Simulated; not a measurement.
Run report: HBr, Wannier-function calculation

HBr (Cmc2₁, 4 atoms in the cell), computed with maximally localised Wannier functions of PBE bands, plane waves, PAW, no spin polarisation.

The structure derives from an entry of the Crystallography Open Database. The geometry comes from this level: r2scan-rvv10. It belongs to a series of runs on one base structure; here: cation s and anion p, disentangled. Figures and captions count atoms from 1; the log counts them from 0 in places.

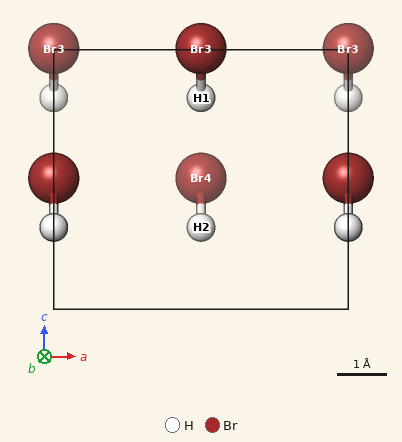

The structure as given in the input (ball-and-stick view of the cell 2 times as large as that of the calculation, set on its symmetry axes, along the b axis; atoms are numbered from 1 in the order of the input). An atom can appear more than once, as a periodic image. Near neighbours in the periodic cell (some may lie outside the picture): H has 1 Br at 1.45 Å; Br has 1 H at 1.45 Å.

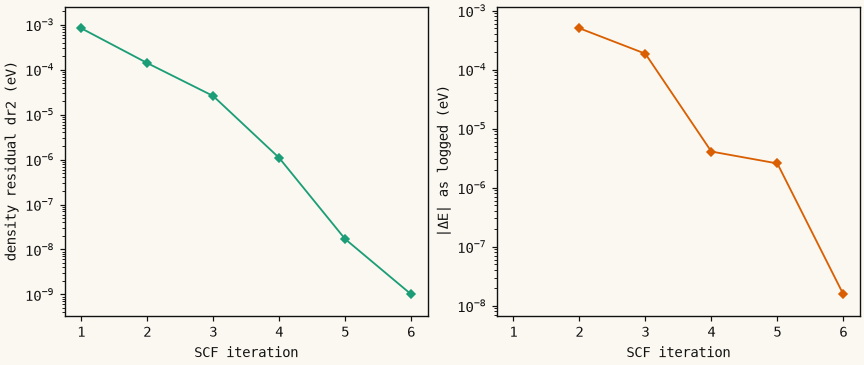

Convergence of the self-consistent field: density residual dr2 and size of the energy change against the SCF iteration. The residual falls at every step.

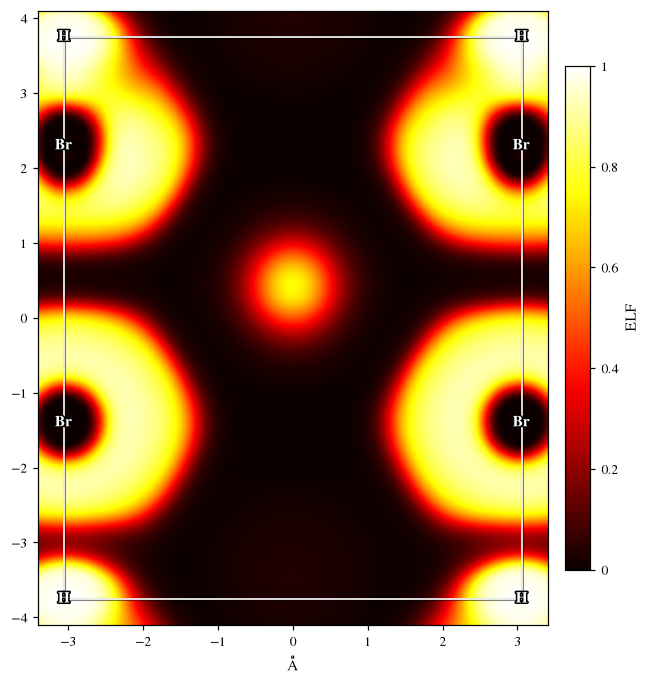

ELF on the (011) plane of the conventional cell. Core electrons are frozen (PAW), so the fields are smoothed inside the atomic spheres.

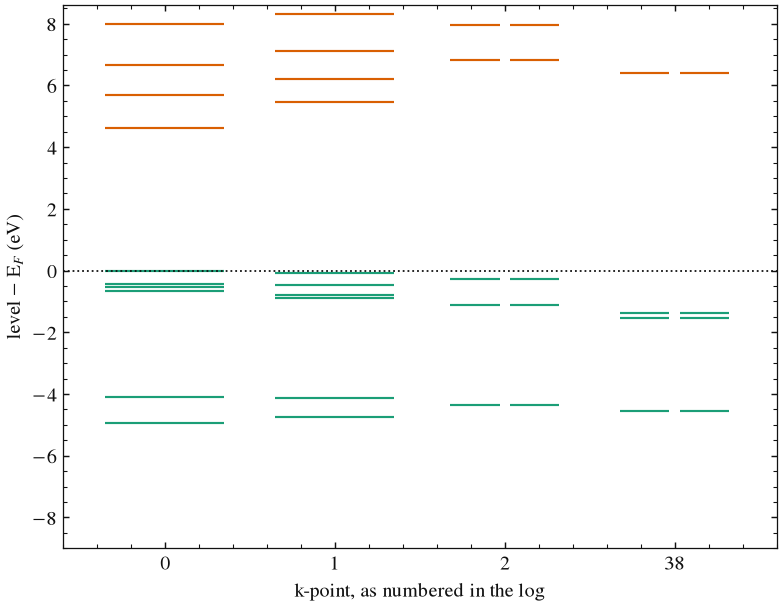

Kohn–Sham levels near the Fermi level (dotted) at the few k-points that the log prints; levels within 0.02 eV of each other stand side by side. Among these points the highest filled and lowest empty levels are 4.61 eV apart, which is the gap on the mesh.

The input that produced these results follows, with the program's output.

The input
```yaml
crystal:
  lattice:
    - [3.0562783649, -2.6130092332, 0.0]
    - [3.0562783649, 2.6130092332, 0.0]
    - [0.0, 0.0, 5.3827816228]
  atoms:
    - { symbol: H, position: [0.940096402, 0.059903598, 0.1843387002] }
    - { symbol: H, position: [0.059903598, 0.940096402, 0.6843387002] }
    - { symbol: Br, position: [0.7427133337, 0.2572866663, -0.0053387002] }
    - { symbol: Br, position: [0.2572866663, 0.7427133337, 0.4946612998] }
kpoints:
  mp_grid: { grid: [6, 6, 4] }
  band_path:
    path:
      - [[0.0, 0.0, 0.0], [0.5, 0.5, 0.0], [0.5672589638281, 0.4327410361719, 0.0]]
      - [[0.4327410361719, -0.4327410361719, 0.0], [0.0, 0.0, 0.0], [0.0, 0.0, -0.5], [0.4327410361719, -0.4327410361719, -0.5]]
      - [[0.5672589638281, 0.4327410361719, -0.5], [0.5, 0.5, -0.5], [0.5, 0.5, 0.0]]
      - [[0.0, 0.0, 0.0], [0.5, -2.621079144351e-17, 0.0], [0.5, -2.621079144351e-17, -0.5], [0.0, 0.0, -0.5], [0.5, 0.5, -0.5]]
    npoints: 10
hamiltonian:
  xc: pbe
scf:
  occupations: { method: fixed }
  n_extra_bands: 8
output:
  forces: false
  stress: false
  eigenvalues: true
  wannier:
    kmesh: [4, 4, 4]
    projections: [{ species: H, l: s, shell: 1 }, { species: Br, l: p, shell: 4 }]
    minimise: true
    write_hr: true
    conv_tol: 1.0e-08
    max_iter: 3000
    disentanglement: { window: [-9.91, 16.71], frozen_window: [-6.91, 5.51] }
  write_density: true
  write_potential: true
  elf: true
  volumetric_format: npy
```

File wannier.win
```
! dft wannier90 interface
! projections by site (counted from 0) and shell: 0 1S, 1 1S, 2 4P, 3 4P
! states of the run's bands (counted from 1): 1-23
num_bands = 23
num_wann  = 8
num_iter  = 2000
conv_tol = 1e-8
conv_window = 5
dis_win_min = -9.91
dis_win_max = 16.71
dis_froz_min = -6.91
dis_froz_max = 5.51
dis_num_iter = 10000
guiding_centres = true
write_hr = true

begin unit_cell_cart
Ang
             3.0562783649            -2.6130092332                      0.0
             3.0562783649             2.6130092332                      0.0
                      0.0                      0.0             5.3827816228
end unit_cell_cart

begin atoms_frac
H                0.940096402              0.059903598             0.1843387002
H                0.059903598              0.940096402             0.6843387002
Br              0.7427133337             0.2572866663            -0.0053387002
Br              0.2572866663             0.7427133337             0.4946612998
end atoms_frac

mp_grid = 4 4 4
```

Command:
```bash
dft run input.yaml --threads 4 --pin off --max-ram 3686MiB --backend cpu --events-out ev --progress --plain --runs-dir out
```

What the program printed
```
scf.n_extra_bands = 8 over 8 filled bands (N_el = 16.0): the run solves 16 bands
Engine: dft, aarch64-unknown-linux-gnu
Pseudopotentials: kind: paw
Pseudopotential: H, paw, valence charge 1, recommended cutoff 420 eV (normal), H.paw
Pseudopotential: Br, paw, valence charge 7, recommended cutoff 420 eV (normal), Br.paw
Functional definition: PBE
  parameter kappa = 0.804
  parameter beta = 0.06672455060314922
  exchange = pbe_x(kappa = kappa, mu = beta*pi^2/3)
  correlation = pbe_c(beta = beta)
Crystal: 4 atoms, lattice volume = 85.975 Å³
Basis set: ecut = 420 eV, 1679 PW (Γ)
Bands: 16, of which v1, the nominal top of the filled ones, is band 8 counted from 1 (7 counted from 0)
Symmetry: 4 space group operations
Space group: Cmc21 (ITA 36), of the structure as read, at distance tolerance 4.4e-5 Å
k-points: 39 of 144 (time reversal used)
Non-local potential: H, projectors of the file, l = 0: 2, l = 1: 1
Non-local potential: Br, projectors of the file, l = 0: 2, l = 1: 2, l = 2: 2
PAW form: soft (Blöchl's): semilocal exchange-correlation on the pseudo side does not see the compensation charge
PAW one-centre angular grid: H, 110 points (default); XC on 64 Gauss nodes
PAW one-centre angular grid: Br, 110 points (default); XC on 64 Gauss nodes
Initial density: superposition of atomic densities (neutral atoms: chi_scale 0, normalization atom), corrected by the library's trained network
Initial wavefunctions: pseudopotential atomic-orbital guess
Functional: x = pbe(κ = 0.804, μ = 0.2195149727645171), c = pbe(β = 0.06672455060314922)
SCF iter   1: F=—  HF=-5599.026010 eV  |F-HF|=—  |Δ(HF+E_count)|=         —  Δρ=1.28e-3  dr2=8.31e-4  ethr=1.77e-3  ⟨swp⟩=5.5  Hψ=3123  notcnv=0  defer=234
preconditioner: auto → none  [insulator: Δε(μ)=4.611 eV  Ē_g=14.150 eV  n_scr=16 (ndim 8)  ℏωp=16.0 eV  f_vac=0.017  ε∞_Penn≈2.3]
SCF iter   2: F=—  HF=-5599.026512 eV  |F-HF|=—  |Δ(HF+E_count)|=   5.02e-4  Δρ=6.02e-4  dr2=1.40e-4  ethr=5.19e-6  ⟨swp⟩=3.1  Hψ=1471  notcnv=0  defer=234
SCF iter   3: F=—  HF=-5599.026699 eV  |F-HF|=—  |Δ(HF+E_count)|=   1.86e-4  Δρ=1.80e-4  dr2=2.59e-5  ethr=8.73e-7  ⟨swp⟩=2.0  Hψ=835  notcnv=0  defer=234
SCF iter   4: F=—  HF=-5599.026703 eV  |F-HF|=—  |Δ(HF+E_count)|=   4.09e-6  Δρ=5.87e-5  dr2=1.09e-6  ethr=1.62e-7  ⟨swp⟩=2.7  Hψ=814  notcnv=0  defer=233
iter 5 did not close the SCF: its close was put off for the readings that it lacked (scf_convergence_deferred on its scf_iter line)
SCF iter   5: F=-5599.026705 eV  HF=-5599.026705 eV  |F-HF|=1.30e-8  |Δ(HF+E_count)|=   2.57e-6  Δρ=5.56e-6  dr2=1.71e-8  ethr=6.84e-9  ⟨swp⟩=2.0  Hψ=799  notcnv=0  defer=233
SCF iter   6: F=-5599.026705 eV  HF=-5599.026705 eV  |F-HF|=1.39e-9  |Δ(HF+E_count)|=   1.56e-8  Δρ=1.56e-6  dr2=1.01e-9  ethr=1.07e-10  ⟨swp⟩=7.9  Hψ=3814  notcnv=0
SCF 1 converged in 6 iterations: F = -5599.026705 eV  dr2 = 1.01e-9
  greatest PAW one-centre occupation: 0.917 electrons in one spin orbital (limit 2), on the Br atom at site 3 (counted from 0), in its partial waves of l = 0
NSCF: frozen V_eff on 114 k-points
NSCF: frozen V_eff on 24 k-points
the Wannier pass solved 24 of the 64 points of its mesh, and has the states at the others by symmetry: states obtained by the crystal's operations at points that were solved too leave a residual of 2.67e-13 eV (read by the count's bands and the next), within 1.11e-5 eV
NSCF: frozen V_eff on 24 k-points
the Wannier pass solved 24 of the 64 points of its mesh, and has the states at the others by symmetry: states obtained by the crystal's operations at points that were solved too leave a residual of 2.73e-13 eV (read by the count's bands and the next), within 1.11e-5 eV
NSCF: frozen V_eff on 24 k-points
the Wannier pass solved 24 of the 64 points of its mesh, and has the states at the others by symmetry: states obtained by the crystal's operations at points that were solved too leave a residual of 2.99e-13 eV (read by the count's bands and the next), within 1.11e-5 eV
SCF converged after 6 iterations
Free energy (F): -5599.026705 eV
Harris-Foulkes:  -5599.026705 eV  (|F-HF|=1.39e-9)
Internal energy: -5599.026705 eV  (E = F + TS)
E sigma→0 (E₀):  -5599.026705 eV
Fermi energy:    0.092614 eV
--- Per-component energies (eV) ---
  E_band       = -79.961766
  E_kinetic    = 290.684575
  E_local      = -531.582663  (includes V_loc(G=0)·N_el)
  E_nonlocal   = 144.199577
  E_hartree    = 134.519648
  E_xc         = -544.985759
  E_vxc        = -227.702539  (∫ρ·V_xc dr)
  E_paw        = -4494.506618  (= ΣΔE_a)
  E_vpaw       = -24.598065  (= ΣTr[D̂ρ^β])
  E_aug_tail   = -0.002096  (compensation charges beyond the density's cutoff)
  E_ewald      = -597.353370
  E_smearing   = -0.000000  (= −TS)
  E_closure    = 0.000000  (closes the sum)
  Σ components = -5599.026705   (vs F -5599.026705, Δ=0.00e0)
--- Band table (eV; the first three rows and the last of 39) ---
  k-point 0: bands = ["-14.2928", "-13.5321", "-4.8579", "-4.0091", "-0.5695", "-0.4486", "-0.3424", "0.0926", "4.7074", "5.7734", "6.7404", "8.0937", "9.6273", "11.9466", "12.1597", "13.1788"]
  k-point 1: bands = ["-14.1918", "-13.6554", "-4.6613", "-4.0362", "-0.7864", "-0.7074", "-0.3712", "0.0117", "5.5697", "6.2969", "7.2092", "8.3969", "9.2141", "10.7243", "11.9645", "12.1282"]
  k-point 2: bands = ["-13.9346", "-13.9346", "-4.2596", "-4.2596", "-1.0120", "-1.0120", "-0.1816", "-0.1816", "6.9111", "6.9111", "8.0345", "8.0345", "9.2965", "9.2965", "11.2640", "11.2640"]
  k-point 38: bands = ["-13.7243", "-13.7243", "-4.4456", "-4.4456", "-1.4416", "-1.4416", "-1.2665", "-1.2665", "6.4888", "6.4888", "8.7873", "8.7873", "9.9118", "9.9118", "11.6727", "11.6727"]
Wannier search: line search 1 of at most 3000: gauge-dependent spread (as the search counts it) 0.4064589 Å², largest recent change 1.9e-1 Å² and fall left 2.3e-4 Å² against conv_tol 1.0e-8 Å², 0 stops escaped
```

File rho_z.tsv
```
# z_ang	rho[e/angstrom^3]
# format = dft-planar-average/11
# lattice	3.056278365	-2.613009233	0.000000000
# lattice	3.056278365	2.613009233	0.000000000
# lattice	0.000000000	0.000000000	5.382781623
# sites	4
# site	1	3.056278365	-2.299951924	0.992254968
# site	1	3.056278365	2.299951924	3.683645779
# site	35	3.056278365	-1.268424364	-0.028737057
# site	35	3.056278365	1.268424364	2.662653754
0.000000	2.587815e-1
0.149522	2.605213e-1
0.299043	2.595662e-1
0.448565	2.493597e-1
0.598087	2.259933e-1
0.747609	1.940229e-1
0.897130	1.613372e-1
1.046652	1.290614e-1
1.196174	9.998892e-2
1.345695	8.277665e-2
1.495217	8.114436e-2
1.644739	9.566375e-2
1.794261	1.259310e-1
1.943782	1.675314e-1
2.093304	2.094293e-1
2.242826	2.390363e-1
2.392347	2.527397e-1
2.541869	2.569381e-1
2.691391	2.587815e-1
2.840913	2.605213e-1
2.990434	2.595662e-1
3.139956	2.493597e-1
3.289478	2.259933e-1
3.438999	1.940229e-1
3.588521	1.613372e-1
3.738043	1.290614e-1
3.887565	9.998892e-2
4.037086	8.277665e-2
4.186608	8.114436e-2
4.336130	9.566375e-2
4.485651	1.259310e-1
4.635173	1.675314e-1
4.784695	2.094293e-1
4.934216	2.390363e-1
5.083738	2.527397e-1
5.233260	2.569381e-1
```

File wannier.spreads.toml
```
omega_i_ang2 = 12.129696249087004
omega_d_ang2 = 0.0009799239999536535
omega_od_ang2 = 0.2942249228104218
omega_total_ang2 = 12.42490109589738
least_projectability = 0.38406052963261084
b_vectors_match_mmn = true
n_iter = 13
converged = true
rejected_fitted_steps = 0
dis_converged = true
dis_n_iter = 97
dis_n_moved = 0
dis_level_miss = 0.010353719189202375

[[wannier]]
r = [3.0562783649018335, -1.2393120484179667, 0.051028192514273124]
spread = 1.4595440761379752

[[wannier]]
r = [3.056278364903852, 1.2393120484207032, 2.742419003913005]
spread = 1.4595440761392418

[[wannier]]
r = [3.056278364901457, -1.295323636406763, -0.009754407970424126]
spread = 1.4642828804790966

[[wannier]]
r = [3.0562783648966594, 1.2953236364055365, 2.6816364034320017]
spread = 1.4642828804791712

[[wannier]]
r = [3.056278364904749, 1.0393689912074953, 2.4240134503064303]
spread = 1.6245575206141112

[[wannier]]
r = [3.0562783648958884, -1.0393689912084827, -0.2673773610824587]
spread = 1.6245575206400034

[[wannier]]
r = [3.056278364903823, -2.25023726841248, 0.9464412169268955]
spread = 1.6640660706929165

[[wannier]]
r = [3.0562783649013614, 2.2502372684150553, 3.637832028333341]
spread = 1.6640660707147674

[[curvature_check]]
after_line_search = 13
omega_tilde_before_ang2 = 0.29520484681037545
krylov_steps = 20
lowest_ritz_value_ang2 = 0.0014715921775727925
residual_ang2 = 5.596588753391198e-12
settled = true
outcome = "no-negative-curvature"
```

Summary

```csv
quantity,value
outcome,converged
space group (tolerance 0.01 Å),Cmc2₁ (36)
electrons treated,16
free energy,−5599.0267 eV
total spread of the Wannier functions,12.425 Å²
Fermi energy,0.093 eV
gap on the k-point mesh,4.61 eV
hardware,"4 threads of Arm Neoverse V1, 24 GiB of memory available, shared host"
wall time,7 s (CPU time 27 s)
peak memory,0.31 GiB
```
